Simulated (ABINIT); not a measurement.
Hubbard response calculation of YNiC2 (part 1 of 4)

- system: YNiC2 (Amm2, 4 atoms in the cell)
- method: Kohn-Sham DFT of a periodic cell, PBEsol, DFT+U, unnamed-code PAW PBE default generated set, frozen core, spin-polarised (ABINIT 10.8.3)

The structure derives from a Materials Project entry.

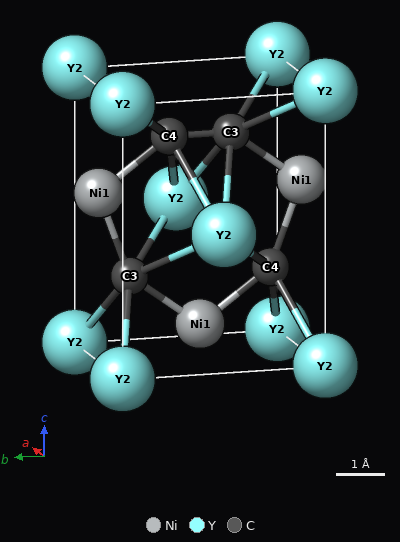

*The input geometry (ball-and-stick view of the cell 2 times as large as that of the calculation, set on its symmetry axes, seen at an oblique angle; atoms are numbered from 1 in the order of the input). An atom can appear more than once, as a periodic image.*

Near neighbours in the periodic cell (some may lie outside the picture): Ni has 4 C at 1.93 to 1.98 Å; Y has 8 C at 2.64 to 2.67 Å; C has 1 C at 1.37 Å, 2 Ni at 1.93 to 1.98 Å and 4 Y at 2.64 to 2.67 Å.

## Key numbers

- outcome: converged
- space group (tolerance 0.01 Å): Amm2 (38)
- electrons treated: 37
- free energy: −6012.9352 eV
- Fermi energy: 9.096 eV
- gap on the k-point mesh: none (metallic)
- net moment of the cell: 0.00 μB
- pressure: −4.24 GPa
- largest force (length of the vector): 0.251 eV/Å
- hardware: 1 thread of Intel Xeon (Granite Rapids), 32 GiB of memory available, shared host
- wall time: 8.5 min
- peak memory: 0.4 GiB

## Remarks

Points of doubt noted for this run: cell small for linear response; moments collapsed; PAW spheres overlap.

## Input file
```
ndtset 3

pp_dirpath "./"
pseudos "Ni.GGA_PBE-dft.xml, Y.GGA_PBE-dft.xml, C.GGA_PBE-dft.xml"

acell 3*1.0 Angstrom
rprim
     3.6105177600     0.0000000000     0.0000000000
     0.0000000000     2.2427958100     2.9912346600
     0.0000000000    -2.2427958100     2.9912346600
ntypat 3
znucl 28 39 6
natom 4
typat 1 2 3 3
chkprim 0
chksymtnons 0
tolsym 1.0e-6
xred
            1/2   0.6134320900   0.6134320900
            0.0   0.0031364700   0.0031364700
            1/2   0.1505910600   0.4558403800
            1/2   0.4558403800   0.1505910600

ecut 14.0
pawecutdg 28.0
pawxcdev 0
pawovlp -1

kptopt 2
ngkpt 4 4 4
nshiftk 1
shiftk 0.0 0.0 0.0

ixc -116133

nband 23
occopt 3
tsmear 0.00183747

nsppol 2
spinat
     0.0000000000     0.0000000000     1.0000000000
     0.0000000000     0.0000000000     0.0000000000
     0.0000000000     0.0000000000     0.0000000000
     0.0000000000     0.0000000000     0.0000000000
nsym 1

usepawu 1
lpawu 2 -1 -1
upawu 0.0 0.0 0.0 eV
jpawu 0.0 0.0 0.0 eV
dmatpuopt 3

nstep 120
tolvrs 1.0e-9

prteig 0
prtebands 0
prtden 0
prtwf 0

irdwfk 1
macro_uj 1
pawujat 1
pawujv1 -0.1 eV
pawujv2 0.05 eV
pawujv3 0.1 eV
```

## File gs.abi
```
pp_dirpath "./"
pseudos "Ni.GGA_PBE-dft.xml, Y.GGA_PBE-dft.xml, C.GGA_PBE-dft.xml"

acell 3*1.0 Angstrom
rprim
     3.6105177600     0.0000000000     0.0000000000
     0.0000000000     2.2427958100     2.9912346600
     0.0000000000    -2.2427958100     2.9912346600
ntypat 3
znucl 28 39 6
natom 4
typat 1 2 3 3
chkprim 0
chksymtnons 0
tolsym 1.0e-6
xred
            1/2   0.6134320900   0.6134320900
            0.0   0.0031364700   0.0031364700
            1/2   0.1505910600   0.4558403800
            1/2   0.4558403800   0.1505910600

ecut 14.0
pawecutdg 28.0
pawxcdev 0
pawovlp -1

kptopt 2
ngkpt 4 4 4
nshiftk 1
shiftk 0.0 0.0 0.0

ixc -116133

nband 23
occopt 3
tsmear 0.00183747

nsppol 2
spinat
     0.0000000000     0.0000000000     1.0000000000
     0.0000000000     0.0000000000     0.0000000000
     0.0000000000     0.0000000000     0.0000000000
     0.0000000000     0.0000000000     0.0000000000
nsym 1

usepawu 1
lpawu 2 -1 -1
upawu 0.0 0.0 0.0 eV
jpawu 0.0 0.0 0.0 eV
dmatpuopt 3

nstep 120
tolvrs 1.0e-9

prteig 0
prtebands 0
prtden 0
```

Run as:
```bash
abinit gs.abi > log 2>&1
ln -s gso_WFK runi_DS1_WFK
ln -s gso_WFK runi_DS2_WFK
ln -s gso_WFK runi_DS3_WFK
abinit run.abi > log 2>&1
lruj runo_DS1_LRUJ.nc runo_DS2_LRUJ.nc runo_DS3_LRUJ.nc > lruj.log 2>&1
```

## What the program printed
```
.Version 10.8.3 of ABINIT
 DATASET    1 : space group P1 (#  1); Bravais aP (primitive triclinic)
================================================================================
 Values of the parameters that define the memory need for DATASET  1.
     intxc =       0    ionmov =       0      iscf =      17    lmnmax =      31
     lnmax =       9     mgfft =      24  mpssoang =       4    mqgrid =    3001
     natom =       4  nloc_mem =       2    nspden =       2   nspinor =       1
    nsppol =       2      nsym =       1    n1xccc =       1    ntypat =       3
    occopt =       3   xclevel =       2
       mpw =         824          nfft =       13824          nkpt =          36
 PAW method is used; the additional fine FFT grid is defined by:
   mgfftf=        36    nfftf =     46656
================================================================================
================================================================================

 DATASET    2 : space group P1 (#  1); Bravais aP (primitive triclinic)
================================================================================
 Values of the parameters that define the memory need for DATASET  2.
     intxc =       0    ionmov =       0      iscf =      17    lmnmax =      31
     lnmax =       9     mgfft =      24  mpssoang =       4    mqgrid =    3001
     natom =       4  nloc_mem =       2    nspden =       2   nspinor =       1
    nsppol =       2      nsym =       1    n1xccc =       1    ntypat =       3
    occopt =       3   xclevel =       2
       mpw =         824          nfft =       13824          nkpt =          36
 PAW method is used; the additional fine FFT grid is defined by:
   mgfftf=        36    nfftf =     46656
================================================================================
================================================================================

 DATASET    3 : space group P1 (#  1); Bravais aP (primitive triclinic)
================================================================================
 Values of the parameters that define the memory need for DATASET  3.
     intxc =       0    ionmov =       0      iscf =      17    lmnmax =      31
     lnmax =       9     mgfft =      24  mpssoang =       4    mqgrid =    3001
     natom =       4  nloc_mem =       2    nspden =       2   nspinor =       1
    nsppol =       2      nsym =       1    n1xccc =       1    ntypat =       3
    occopt =       3   xclevel =       2
       mpw =         824          nfft =       13824          nkpt =          36
 PAW method is used; the additional fine FFT grid is defined by:
   mgfftf=        36    nfftf =     46656
================================================================================
================================================================================

--------------------------------------------------------------------------------
------------- Echo of variables that govern the present computation ------------
--------------------------------------------------------------------------------
 -outvars: echo values of preprocessed input variables --------
            acell      1.8897261259E+00  1.8897261259E+00  1.8897261259E+00 Bohr
              amu      5.86900000E+01  8.89058500E+01  1.20110000E+01
         atvshift1      -0.00367   -0.00367   -0.00367   -0.00367   -0.00367
                        -0.00367   -0.00367   -0.00367   -0.00367   -0.00367
                         0.00000    0.00000    0.00000    0.00000    0.00000
                         0.00000    0.00000    0.00000    0.00000    0.00000
                         0.00000    0.00000    0.00000    0.00000    0.00000
                         0.00000    0.00000    0.00000    0.00000    0.00000
                         0.00000    0.00000    0.00000    0.00000    0.00000
                         0.00000    0.00000    0.00000    0.00000    0.00000
         atvshift2       0.00184    0.00184    0.00184    0.00184    0.00184
                         0.00184    0.00184    0.00184    0.00184    0.00184
                         0.00000    0.00000    0.00000    0.00000    0.00000
                         0.00000    0.00000    0.00000    0.00000    0.00000
                         0.00000    0.00000    0.00000    0.00000    0.00000
                         0.00000    0.00000    0.00000    0.00000    0.00000
                         0.00000    0.00000    0.00000    0.00000    0.00000
                         0.00000    0.00000    0.00000    0.00000    0.00000
         atvshift3       0.00367    0.00367    0.00367    0.00367    0.00367
                         0.00367    0.00367    0.00367    0.00367    0.00367
                         0.00000    0.00000    0.00000    0.00000    0.00000
                         0.00000    0.00000    0.00000    0.00000    0.00000
                         0.00000    0.00000    0.00000    0.00000    0.00000
                         0.00000    0.00000    0.00000    0.00000    0.00000
                         0.00000    0.00000    0.00000    0.00000    0.00000
                         0.00000    0.00000    0.00000    0.00000    0.00000
          chkprim           0
      chksymtnons           0
           diemix      4.50000000E-01
        dmatpuopt           3
             ecut      1.40000000E+01 Hartree
           irdwfk           1
              ixc     -116133
           jdtset        1    2    3
           kptopt           2
         kptrlatt        4    0    0      0    4    0      0    0    4
          kptrlen      2.72915590E+01
            lpawu           2      -1      -1
         macro_uj        1
            natom           4
            nband          23
        natvshift        5
           ndtset           3
            ngfft          24      24      24
          ngfftdg          36      36      36
             nkpt          36
           nspden           2
           nsppol           2
            nstep         120
             nsym           1
           ntypat           3
           occopt           3
        pawecutdg      2.80000000E+01 Hartree
          pawovlp     -1.0000000000E+00
           pawujv1    -3.6749322176E-03 Hartree
           pawujv2     1.8374661088E-03 Hartree
           pawujv3     3.6749322176E-03 Hartree
         pawxcdev           0
           prtden           0
        prtebands           0
           prteig           0
            prtwf           0
            rprim      3.6105177600E+00  0.0000000000E+00  0.0000000000E+00
                       0.0000000000E+00  2.2427958100E+00  2.9912346600E+00
                       0.0000000000E+00 -2.2427958100E+00  2.9912346600E+00
          spgroup           1
           spinat      0.0000000000E+00  0.0000000000E+00  1.0000000000E+00
                       0.0000000000E+00  0.0000000000E+00  0.0000000000E+00
                       0.0000000000E+00  0.0000000000E+00  0.0000000000E+00
                       0.0000000000E+00  0.0000000000E+00  0.0000000000E+00
           tolsym      1.00000000E-06
           tolvrs      1.00000000E-09
           tsmear      1.83747000E-03 Hartree
            typat      1  2  3  3
          usepawu           1
           useylm           1
           xangst      1.8052588800E+00  9.2360224702E-17  3.6698386583E+00
                       0.0000000000E+00 -1.9267861349E-19  1.8763835548E-02
                       1.8052588800E+00 -6.8461189590E-01  1.8139787422E+00
                       1.8052588800E+00  6.8461189590E-01  1.8139787422E+00
            xcart      3.4114448696E+00  1.7453552961E-16  6.9349899905E+00
                       0.0000000000E+00 -3.6410980982E-19  3.5458510257E-02
                       3.4114448696E+00 -1.2937289858E+00  3.4279230211E+00
                       3.4114448696E+00  1.2937289858E+00  3.4279230211E+00
             xred      5.0000000000E-01  6.1343209000E-01  6.1343209000E-01
                       0.0000000000E+00  3.1364700000E-03  3.1364700000E-03
                       5.0000000000E-01  1.5059106000E-01  4.5584038000E-01
                       5.0000000000E-01  4.5584038000E-01  1.5059106000E-01
            znucl       28.00000   39.00000    6.00000

================================================================================

 chkinp: Checking input parameters for consistency, jdtset=   1.

 chkinp: Checking input parameters for consistency, jdtset=   2.

 chkinp: Checking input parameters for consistency, jdtset=   3.

================================================================================
== DATASET  1 ==================================================================

--- !DatasetInfo
iteration_state: {dtset: 1, }
dimensions: {natom: 4, nkpt: 36, mband: 23, nsppol: 2, nspinor: 1, nspden: 2, mpw: 824, }
cutoff_energies: {ecut:  14.0, pawecutdg:  28.0, }
electrons: {nelect:   3.70000000E+01, charge:   0.00000000E+00, occopt:   3.00000000E+00, tsmear:   1.83747000E-03, }
meta: {optdriver: 0, ionmov: 0, optcell: 0, iscf: 17, paral_kgb: 0, }
...

 Real(R)+Recip(G) space primitive vectors, cartesian coordinates (Bohr,Bohr^-1):
 R(1)=  6.8228897  0.0000000  0.0000000  G(1)=  0.1465655  0.0000000  0.0000000
 R(2)=  0.0000000  4.2382698  5.6526143  G(2)=  0.0000000  0.1179727  0.0884546
 R(3)=  0.0000000 -4.2382698  5.6526143  G(3)=  0.0000000 -0.1179727  0.0884546
 Unit cell volume ucvol=  3.2691610E+02 bohr^3
 Angles (23,13,12)=  7.37243430E+01  9.00000000E+01  9.00000000E+01 degrees

 Coarse grid specifications (used for wave-functions):

 getcut: wavevector=  0.0000  0.0000  0.0000  ngfft=  24  24  24
         ecut(hartree)=     14.000   => boxcut(ratio)=   2.01782

 Fine grid specifications (used for densities):

 getcut: wavevector=  0.0000  0.0000  0.0000  ngfft=  36  36  36
         ecut(hartree)=     28.000   => boxcut(ratio)=   2.13917

--- Pseudopotential description ------------------------------------------------
- pspini: atom type   1  psp file is ./Ni.GGA_PBE-dft.xml
 Pseudopotential format is: paw10
 basis_size (lnmax)=  9 (lmn_size= 31), orbitals=   0   0   0   1   1   2   2   2   3
 Spheres core radius: rc_sph= 2.61160150
 Shapefunction is NUMERIC type: directly read from atomic data file
 Radius for shape functions =  2.61160150
 Compensation charge density is not taken into account in XC energy/potential

- pspini: atom type   2  psp file is ./Y.GGA_PBE-dft.xml
 Pseudopotential format is: paw10
 basis_size (lnmax)=  8 (lmn_size= 26), orbitals=   0   0   0   1   1   2   2   3
 Spheres core radius: rc_sph= 2.63805767
 Shapefunction is NUMERIC type: directly read from atomic data file
 Radius for shape functions =  2.63805767
 Compensation charge density is not taken into account in XC energy/potential

- pspini: atom type   3  psp file is ./C.GGA_PBE-dft.xml
 Pseudopotential format is: paw10
 basis_size (lnmax)=  5 (lmn_size= 13), orbitals=   0   0   1   1   2
 Spheres core radius: rc_sph= 2.00310969
 Shapefunction is NUMERIC type: directly read from atomic data file
 Radius for shape functions =  2.00310969
 Compensation charge density is not taken into account in XC energy/potential

   2.12670840E+03                                ecore*ucvol(ha*bohr**3)
--------------------------------------------------------------------------------

-inwffil : will read wavefunctions from disk file runi_DS1_WFK

 ******************************************
 DFT+U Method used: FLL
 ******************************************

================================================================================

--- !BeginCycle
iteration_state: {dtset: 1, }
solver: {iscf: 17, nstep: 120, nline: 4, wfoptalg: 10, }
tolerances: {tolvrs: 1.00E-09, }
...

     iter   Etot(hartree)      deltaE(h)  residm     nres2   difmagsph maxmagsph
 ETOT  1  -221.00268956305    -2.210E+02 2.343E-04 4.999E-02 7.316E-07 7.316E-07
 ETOT  2  -221.00288071456    -1.912E-04 1.412E-04 2.578E-01 1.886E-06 1.154E-06
 ETOT  3  -221.00261927475     2.614E-04 1.027E-04 5.841E-04 1.074E-05 9.632E-06
 ETOT  4  -221.00263638008    -1.711E-05 1.643E-04 1.281E-04 8.305E-06 1.374E-06
 ETOT  5  -221.00263567477     7.053E-07 7.335E-05 7.142E-05 4.278E-07 9.553E-07
 ETOT  6  -221.00263547266     2.021E-07 1.545E-04 2.262E-05 5.179E-07 9.668E-07
 ETOT  7  -221.00263541213     6.053E-08 7.039E-05 1.069E-05 9.857E-08 9.100E-07
 ETOT  8  -221.00263536490     4.723E-08 1.379E-04 5.612E-06 2.521E-07 7.694E-07
 ETOT  9  -221.00263534802     1.688E-08 6.282E-05 2.428E-07 2.855E-07 4.838E-07
 ETOT 10  -221.00263534861    -5.907E-10 1.209E-04 8.886E-08 1.064E-07 4.269E-07
 ETOT 11  -221.00263534858     3.692E-11 5.447E-05 2.456E-08 7.688E-08 3.500E-07
 ETOT 12  -221.00263534851     6.878E-11 1.018E-04 6.477E-10 1.118E-07 2.382E-07

 At SCF step   12       nres2   =  6.48E-10 < tolvrs=  1.00E-09 =>converged.

 Cartesian components of stress tensor (hartree/bohr^3)
  sigma(1 1)=  1.71453486E-04  sigma(3 2)=  3.40440826E-12
  sigma(2 2)=  1.10319773E-04  sigma(3 1)=  3.94398979E-11
  sigma(3 3)=  1.62672733E-04  sigma(2 1)=  1.16976244E-12

--- !ResultsGS
iteration_state: {dtset: 1, }
comment   : Summary of ground state results
lattice_vectors:
- [  6.8228897,   0.0000000,   0.0000000, ]
- [  0.0000000,   4.2382698,   5.6526143, ]
- [  0.0000000,  -4.2382698,   5.6526143, ]
lattice_lengths: [   6.82289,    7.06505,    7.06505, ]
lattice_angles: [ 73.724,  90.000,  90.000, ] # degrees, (23, 13, 12)
lattice_volume:   3.2691610E+02
convergence: {deltae:  6.878E-11, res2:  6.477E-10, residm:  1.018E-04, diffor: null, }
etotal    :  -2.21002635E+02
entropy   :   0.00000000E+00
fermie    :   3.33860227E-01
cartesian_stress_tensor: # hartree/bohr^3
- [  1.71453486E-04,   1.16976244E-12,   3.94398979E-11, ]
- [  1.16976244E-12,   1.10319773E-04,   3.40440826E-12, ]
- [  3.94398979E-11,   3.40440826E-12,   1.62672733E-04, ]
pressure_GPa:  -4.3587E+00
xred      :
- [  5.0000E-01,   6.1343E-01,   6.1343E-01, Ni]
- [  0.0000E+00,   3.1365E-03,   3.1365E-03,  Y]
- [  5.0000E-01,   1.5059E-01,   4.5584E-01,  C]
- [  5.0000E-01,   4.5584E-01,   1.5059E-01,  C]
cartesian_forces: # hartree/bohr
- [  1.94184646E-08,   8.47376278E-09,   2.26632687E-03, ]
- [ -7.12855127E-09,  -4.00399722E-09,  -5.47022669E-04, ]
- [ -4.75039562E-09,  -4.50987270E-03,  -8.59652910E-04, ]
- [ -7.53951773E-09,   4.50986823E-03,  -8.59651296E-04, ]
force_length_stats: {min:   5.47022669E-04, max:   4.59107339E-03, mean:   2.99887291E-03, }
...

 Integrated electronic and magnetization densities in atomic spheres:
```
